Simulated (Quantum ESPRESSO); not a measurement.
# The band structure of TiPt₃

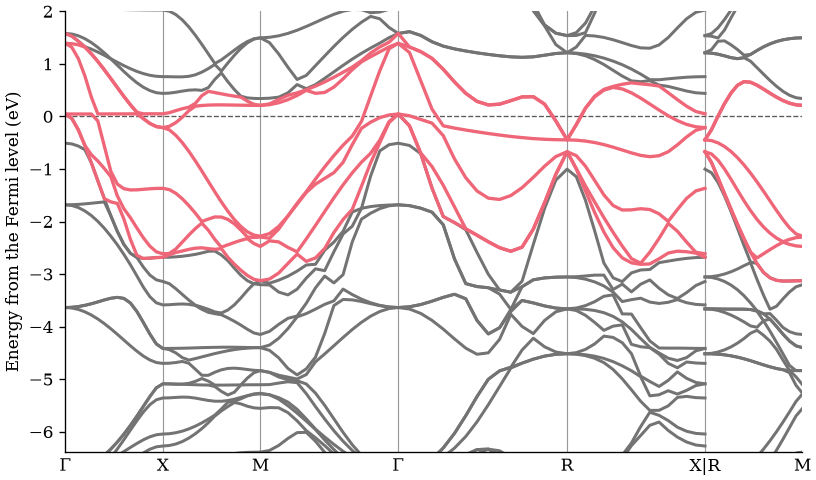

TiPt₃ (space group Pm3̄m, No. 221), a = 3.897 Å. The plot shows bands taken from an LDA calculation by Quantum ESPRESSO (a plane-wave cutoff of 544 eV and 10 × 10 × 10 k-points). Zero is the Fermi level.

There is no gap: six bands pass through the Fermi level on the path. The lowest of them runs from −3.13 eV between M and R (about 20 % of the way from M) to 0.05 eV at Γ. Another, higher up, runs from −2.79 eV between X and R (about 47 % of the way from X) to 0.05 eV at Γ. No spin–orbit coupling is included, which for Pt changes the bands noticeably.

Measured cost of this study's runs, whether or not they are used above (Quantum ESPRESSO's pw.x, LDA, TiPt3, 4 atoms, cutoff 544.2 eV), all on 4 MPI ranks of Intel Xeon Platinum 8259CL at 2.50GHz (Skylake/Cascade Lake), shared host:

| run | k-mesh | wall time |
| --- | --- | --- |
| SCF | 10×10×10 | 28 s |
| bands at fixed density | – | 21 s |

Each time is that of one step. Some steps read the files of earlier runs, which need not all be listed here.

[This study's Quantum ESPRESSO runs used version 7.5.]
